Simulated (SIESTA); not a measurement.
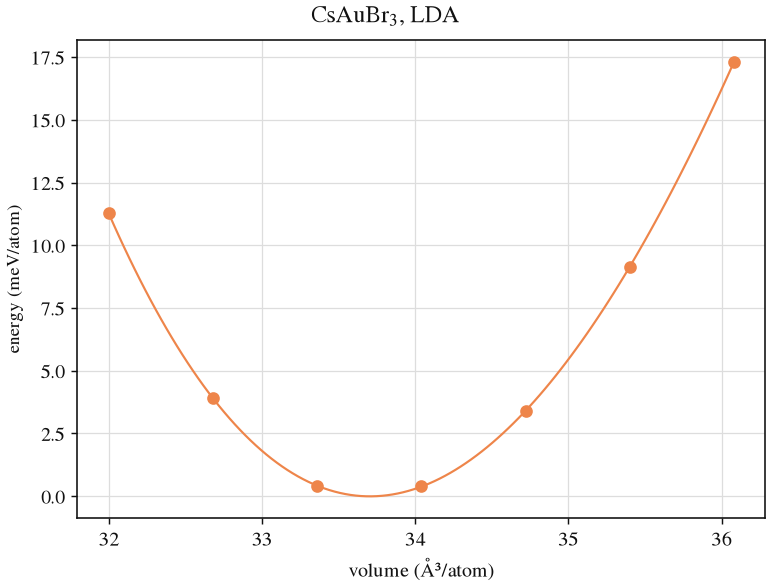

The figure shows the energy against volume for CsAuBr₃, space group I4/mmm (No. 139).

Structure:
```
Au Cs Br
1.0
    -3.87960    3.87960    5.65395
     3.87960   -3.87960    5.65395
     3.87960    3.87960   -5.65395
Au Cs Br
2 2 6
Cartesian
  0.0000 0.0000 5.6540
  0.0000 0.0000 0.0000
  3.8796 0.0000 2.8270
  0.0000 3.8796 2.8270
  0.0000 0.0000 3.2544
  0.0000 0.0000 8.0535
  -2.1571 2.1571 5.6540
  2.1571 2.1571 5.6540
  2.1571 -2.1571 5.6540
  1.7225 1.7225 0.0000
```

Computed with SIESTA 5.4.2: DFT in numerical atomic orbitals with pseudopotentials, no spin polarisation; energies at scaled volumes of the given cell, shape and fractions fixed, counted from the fit's minimum, third-order Birch-Murnaghan fit. Level: LDA.

k mesh 4×4×4; occupations Fermi–Dirac; smearing width 0.05 eV; potentials PseudoDojo 0.4 standard, converted to PSML, two zetas on semicore shells; program settings basis DZP, mesh cutoff 800 Ry.

This calculation gives: equilibrium volume 33.70 Å³/atom and bulk modulus 37.8 GPa.

Now the level changes from LDA to PBEsol. What happens?

The equilibrium volume rises from 33.70 to 35.23 Å³/atom (+4.5 %) and the bulk modulus falls from 37.8 to 32.5 GPa (−14 %).

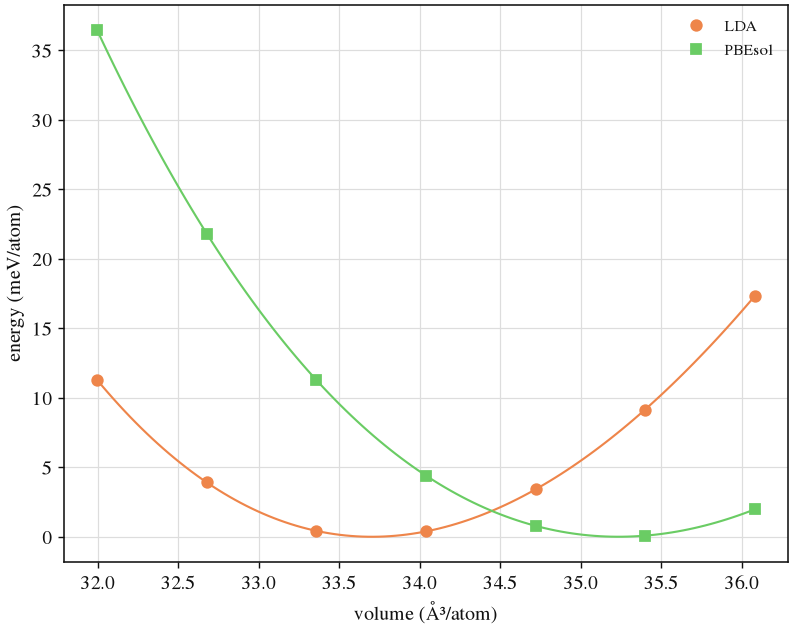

The two results together.

For both, limits of the calculation: mulliken charges of long orbitals; short basis over semicore shells; spin-orbit coupling left out, heavy elements; shape and atomic fractions are frozen while scaling, which makes layered, chain and framework solids too stiff.

V0 and the bulk modulus come from third-order Birch–Murnaghan fits.

Wall times with 10 atoms in the input: LDA single point (7 runs), 1.7 to 1.9 min each; PBEsol single point (7 runs), 1.9 to 2.1 min each; LDA equation of state, 13 min; PBEsol equation of state, 14 min. They ran on one thread of Arm Neoverse V2. The times give a sense of scale, and aren't a controlled comparison. The hosts were shared, so the times are rough.
